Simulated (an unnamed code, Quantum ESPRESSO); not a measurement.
# ErH3 (Fm-3m): faulty phonon inputs

Wanted: the program's answer to mistakes in the inputs for ErH3 (Fm-3m).

Program: Quantum ESPRESSO 7.5. Level of theory: DFT PBEsol, scalar-relativistic, plane waves, PseudoDojo norm-conserving, 4f in core pseudopotentials. Results are calculated unless marked as measured.

**1. The structure**

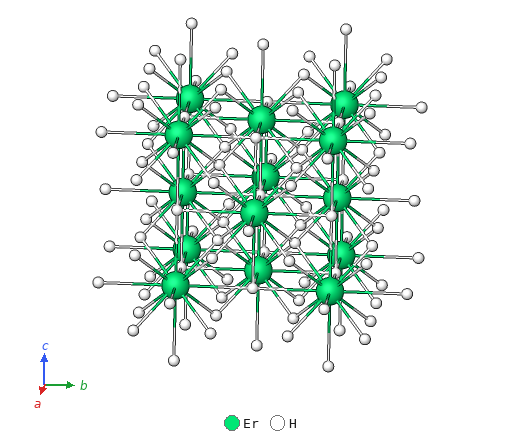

The cell as given, slightly off an axis (erbium green, hydrogen white). This picture shows the conventional cell, with its axes. Some periodic images of atoms are drawn too.

**2. Ground state**

The response is built on this ground state, so it is converged far tighter than an energy would need. Occupations are smeared.

Contents of scf.in:

```
&control
   calculation = 'scf'
   prefix = 'x'
   outdir = './tmp'
   pseudo_dir = './pseudo'
   tprnfor = .true.
   tstress = .true.
/
&system
   ibrav = 2
   celldm(1) = 9.47186257
   nat = 4
   ntyp = 2
   ecutwfc = 64.0
   input_dft = 'pbesol'
   occupations = 'smearing'
   smearing = 'mv'
   degauss = 0.02
/
&electrons
   conv_thr = 1.0d-12
   mixing_beta = 0.7
   electron_maxstep = 100
/
ATOMIC_SPECIES
 Er    167.2590  Er.upf
 H       1.0080  H.upf
ATOMIC_POSITIONS crystal
 Er     0.000000000   0.000000000   0.000000000
 H      0.250000000   0.250000000   0.250000000
 H      0.750000000   0.750000000   0.750000000
 H      0.500000000   0.500000000   0.500000000
K_POINTS automatic
 12 12 12 0 0 0
```

Command:

```
$ OMP_NUM_THREADS=1 mpirun -n 4 pw.x -nk 4 -in scf.in > scf.out
```

The program printed:

```text
[banners, grids, parts of the stress and lines that vanish by symmetry left out]
Program PWSCF v.7.5
     IMPORTANT: XC functional enforced from input :
     Exchange-correlation= PBESOL
                           (   1   4  10   8   0   0   0)
[...]
kinetic-energy cutoff     =      64.0000  Ry
     charge density cutoff     =     256.0000  Ry
     scf convergence threshold =      1.0E-12
[...]
Exchange-correlation= PBESOL
                           (   1   4  10   8   0   0   0)
[...]
48 Sym. Ops., with inversion, found
[...]
number of k points=    72  Marzari-Vanderbilt smearing, width (Ry)=  0.0200
[...]
End of self-consistent calculation
[...]
the Fermi energy is    12.1141 ev
!    total energy              =     -93.70430547 Ry
[...]
convergence has been achieved in   9 iterations
[...]
atom    1 type  1   force =     0.00000000    0.00000000    0.00000000
     atom    2 type  2   force =     0.00000000    0.00000000    0.00000000
     atom    3 type  2   force =    -0.00000000   -0.00000000    0.00000000
     atom    4 type  2   force =     0.00000000    0.00000000    0.00000000
     Total force =     0.000000     Total SCF correction =     0.000000
[...]
total   stress  (Ry/bohr**3)                   (kbar)     P=       -0.40
[...]
XML data file, charge density, pseudopotentials, collected wavefunctions

   JOB DONE.
```

Run time: 7.2 s. Hardware: 4 MPI ranks of Arm Neoverse V1, shared host.

This step gave:

```yaml
volume_per_atom: 7.870 Å³
pressure: -0.04 GPa
gap_on_the_k_mesh: 0 eV
```

The cell stands at -0.04 GPa, close enough for phonons.

**3. Zone-centre response**

At q = 0 one unit cell holds all displacements; symmetry groups them into irreducible representations that are solved one by one. With smeared occupations no response to a homogeneous field can be asked.

Contents of ph.in:

```
phonons
&inputph
   prefix = 'x'
   outdir = './tmp'
   fildyn = 'g.dyn'
   tr2_ph = 1.0d-18
   alpha_mix(1) = 0.4
   nmix_ph = 8
/
0.000000000 0.000000000 0.000000000
```

Command:

```
$ OMP_NUM_THREADS=1 mpirun -n 4 ph.x -nk 4 -in ph.in > ph.out
```

The program printed:

```text
[banners, grids, parts of the stress and lines that vanish by symmetry left out]
[banner, memory and clock lines left out]
Program PHONON v.7.5

     ./tmp/x.save/

     IMPORTANT: XC functional enforced from input :
     Exchange-correlation= PBESOL
                           (   1   4  10   8   0   0   0)
     Any further DFT definition will be discarded
     Please, verify this is what you really want

     G-vector sticks info

     Reading collected, re-writing distributed wavefunctions in ./tmp/

     Number and degeneracy of irreps per q-point
       N         xq(1)         xq(2)         xq(3)   N irreps
       1   0.000000000   0.000000000   0.000000000       4
        3   3   3   3

     Calculation of q =    0.0000000   0.0000000   0.0000000

     phonons

     bravais-lattice index     =            2
     lattice parameter (alat)  =       9.4719  a.u.
     unit-cell volume          =     212.4448 (a.u.)^3
     number of atoms/cell      =            4
     number of atomic types    =            2
     kinetic-energy cut-off    =      64.0000  Ry
     charge density cut-off    =     256.0000  Ry
     convergence threshold     =      1.0E-18
     beta                      =       0.4000
     number of iterations used =            8
     Exchange-correlation= PBESOL
                           (   1   4  10   8   0   0   0)

     celldm(1)=    9.47186  celldm(2)=    0.00000  celldm(3)=    0.00000
     celldm(4)=    0.00000  celldm(5)=    0.00000  celldm(6)=    0.00000

     crystal axes: (cart. coord. in units of alat)
               a(1) = ( -0.5000  0.0000  0.5000 )
               a(2) = (  0.0000  0.5000  0.5000 )
               a(3) = ( -0.5000  0.5000  0.0000 )

     reciprocal axes: (cart. coord. in units 2 pi/alat)
               b(1) = ( -1.0000 -1.0000  1.0000 )
               b(2) = (  1.0000  1.0000  1.0000 )
               b(3) = ( -1.0000  1.0000 -1.0000 )

     Atoms inside the unit cell:

     Cartesian axes

     site n.  atom      mass           positions (alat units)
        1  Er    167.2590   tau(    1) = (    0.00000    0.00000    0.00000  )
        2  H       1.0080   tau(    2) = (   -0.25000    0.25000    0.25000  )
        3  H       1.0080   tau(    3) = (   -0.75000    0.75000    0.75000  )
        4  H       1.0080   tau(    4) = (   -0.50000    0.50000    0.50000  )

     Computing dynamical matrix for
                    q = (   0.0000000   0.0000000   0.0000000 )

     49 Sym.Ops. (with q -> -q+G )

     G cutoff =  581.7696  (  14649 G-vectors)     FFT grid: ( 36, 36, 36)

     number of k points=    72  Marzari-Vanderbilt smearing, width (Ry)=  0.0200
                       cart. coord. in units 2pi/alat
        k(    1) = (   0.0000000   0.0000000   0.0000000), wk =   0.0011574
        k(    2) = (  -0.0833333   0.0833333  -0.0833333), wk =   0.0092593
        k(    3) = (  -0.1666667   0.1666667  -0.1666667), wk =   0.0092593
        [... further k-points left out ...]

     PseudoPot. # 1 for Er read from file:
     ./pseudo/Er.upf
     Pseudo is Norm-conserving + core correction, Zval = 11.0
     Using radial grid of 1906 points,  7 beta functions with:
                l(1) =   0
                l(2) =   0
                l(3) =   1
                l(4) =   1
                l(5) =   2
                l(6) =   2
                l(7) =   3

     PseudoPot. # 2 for H  read from file:
     ./pseudo/H.upf
     Pseudo is Norm-conserving, Zval =  1.0
     Using radial grid of 1180 points,  3 beta functions with:
                l(1) =   0
                l(2) =   0
                l(3) =   1

     Mode symmetry, O_h (m-3m)  point group:

     Atomic displacements:
     There are    4 irreducible representations

     Representation     1      3 modes -  To be done

     Representation     2      3 modes -  To be done

     Representation     3      3 modes -  To be done

     Representation     4      3 modes -  To be done

     Alpha used in Ewald sum =   2.6000

     Representation #   1 modes #   1   2   3

     Self-consistent Calculation
      thresh= 1.000E-02 alpha_mix =  0.400 |ddv_scf|^2 =  2.023E-08
      thresh= 1.422E-05 alpha_mix =  0.400 |ddv_scf|^2 =  3.262E-09
      thresh= 5.712E-06 alpha_mix =  0.400 |ddv_scf|^2 =  1.081E-11
      thresh= 3.287E-07 alpha_mix =  0.400 |ddv_scf|^2 =  1.769E-13
      thresh= 4.206E-08 alpha_mix =  0.400 |ddv_scf|^2 =  2.775E-14
      thresh= 1.666E-08 alpha_mix =  0.400 |ddv_scf|^2 =  3.472E-17
      thresh= 5.892E-10 alpha_mix =  0.400 |ddv_scf|^2 =  5.731E-18
      thresh= 2.394E-10 alpha_mix =  0.400 |ddv_scf|^2 =  6.080E-21

     End of self-consistent calculation

     Convergence has been achieved

     Representation #   2 modes #   4   5   6

     Self-consistent Calculation
      thresh= 1.000E-02 alpha_mix =  0.400 |ddv_scf|^2 =  9.141E-09
      thresh= 9.561E-06 alpha_mix =  0.400 |ddv_scf|^2 =  1.792E-09
      thresh= 4.233E-06 alpha_mix =  0.400 |ddv_scf|^2 =  2.378E-11
      thresh= 4.876E-07 alpha_mix =  0.400 |ddv_scf|^2 =  8.253E-13
      thresh= 9.084E-08 alpha_mix =  0.400 |ddv_scf|^2 =  2.209E-13
      thresh= 4.700E-08 alpha_mix =  0.400 |ddv_scf|^2 =  1.225E-15
[...]
End of self-consistent calculation

     Convergence has been achieved

     Representation #   3 modes #   7   8   9

     Self-consistent Calculation
[...]
End of self-consistent calculation

     Convergence has been achieved

     Representation #   4 modes #  10  11  12

     Self-consistent Calculation
[...]
thresh= 3.172E-05 alpha_mix =  0.400 |ddv_scf|^2 =  1.339E-09
      thresh= 3.659E-06 alpha_mix =  0.400 |ddv_scf|^2 =  9.364E-12
      thresh= 3.060E-07 alpha_mix =  0.400 |ddv_scf|^2 =  2.001E-12
      thresh= 1.415E-07 alpha_mix =  0.400 |ddv_scf|^2 =  2.284E-14
      thresh= 1.511E-08 alpha_mix =  0.400 |ddv_scf|^2 =  3.767E-16
      thresh= 1.941E-09 alpha_mix =  0.400 |ddv_scf|^2 =  5.538E-17
      thresh= 7.441E-10 alpha_mix =  0.400 |ddv_scf|^2 =  1.305E-19

     End of self-consistent calculation

     Convergence has been achieved

     Number of q in the star =    1
     List of q in the star:
          1   0.000000000   0.000000000   0.000000000

     Diagonalizing the dynamical matrix

     q = (    0.000000000   0.000000000   0.000000000 )

 **************************************************************************
     freq (    1) =      -3.993837 [THz] =    -133.220047 [cm-1]
     freq (    2) =      -3.993837 [THz] =    -133.220047 [cm-1]
     freq (    3) =      -3.993837 [THz] =    -133.220047 [cm-1]
     freq (    4) =      -0.164868 [THz] =      -5.499392 [cm-1]
     freq (    5) =      -0.164868 [THz] =      -5.499392 [cm-1]
     freq (    6) =      -0.164868 [THz] =      -5.499392 [cm-1]
     freq (    7) =      33.004132 [THz] =    1100.899333 [cm-1]
     freq (    8) =      33.004132 [THz] =    1100.899333 [cm-1]
     freq (    9) =      33.004132 [THz] =    1100.899333 [cm-1]
     freq (   10) =      33.183858 [THz] =    1106.894373 [cm-1]
     freq (   11) =      33.183858 [THz] =    1106.894373 [cm-1]
     freq (   12) =      33.183858 [THz] =    1106.894373 [cm-1]
 **************************************************************************

     Mode symmetry, O_h (m-3m)  point group:

     freq (   1-   3) =       -133.2  [cm-1]   --> T_1u G_15  G_4- I
     freq (   4-   6) =         -5.5  [cm-1]   --> T_1u G_15  G_4- I
     freq (   7-   9) =       1100.9  [cm-1]   --> T_2g G_25' G_5+ R
     freq (  10-  12) =       1106.9  [cm-1]   --> T_1u G_15  G_4- I
```

Run time: 3 min. Hardware: 4 MPI ranks.

This step gave:

| Item | Value |
| --- | --- |
| largest acoustic frequency at the zone centre before the sum rule | -5.5 cm⁻¹ |
| highest optical zone-centre mode (no LO-TO term) | 1107 cm⁻¹ |
| lowest optical zone-centre mode | -133.2 cm⁻¹ |

The acoustic modes at Γ come out as far as 5.5 cm⁻¹ from zero, where they should vanish, a small numerical error. The lowest optical mode is imaginary, 133i cm⁻¹, an instability at this level and on this k mesh.

**4. Ground state: a wrong count of atoms**

A fault is put into the input on purpose.

scf.in, as its differences from that of step 2:

```diff
@@ -11,3 +11,3 @@
    celldm(1) = 9.47186257
-   nat = 4
+   nat = 5
    ntyp = 2
@@ -20,5 +20,5 @@
 &electrons
-   conv_thr = 1.0d-12
+   conv_thr = 1.0d-10
    mixing_beta = 0.7
-   electron_maxstep = 100
+   electron_maxstep = 60
 /
```

Command:

```
$ OMP_NUM_THREADS=1 mpirun -n 4 pw.x -nk 4 -in scf.in > scf.out
```

The program printed:

```text
[banner, memory and clock lines left out]
Program PWSCF v.7.5

 %%%%%%%%%%%%%%%%%%%%%%%%%%%%%%%%%%%%%%%%%%%%%%%%%%%%%%%%%%%%%%%%%%%%%%%%%%%%%%
     Error in routine read_cards (5):
     wrong number of columns in ATOMIC_POSITIONS
 %%%%%%%%%%%%%%%%%%%%%%%%%%%%%%%%%%%%%%%%%%%%%%%%%%%%%%%%%%%%%%%%%%%%%%%%%%%%%%

     stopping ...
[abort message of the MPI launcher left out]
[abort message of the MPI launcher left out]
```

Wall time 0.5 s (4 MPI ranks).

The program refused the input: “Error in routine read_cards (5): wrong number of columns in ATOMIC_POSITIONS”.

The fault: a wrong count of atoms.

The count has to match the list of positions.

**5. Summary of results**

```yaml
a_wrong_count_of_atoms_pw_x: refused: Error in routine read_cards (5): wrong number of columns in ATOMIC_POSITIONS
```

In words: An error message ends the chain for a wrong count of atoms.

[Host names and launcher messages were left out of these logs when they were recorded.]

[Logs are printed without paths, hosts, clocks, repeated set-up lines and the standing remarks that a program may print on its own settings, such as how far it seeks lower states.]

[Hosts, paths, dates, database ids (printed as entryN), source tags and the programs' standing remarks are cut or masked in the printed files.]
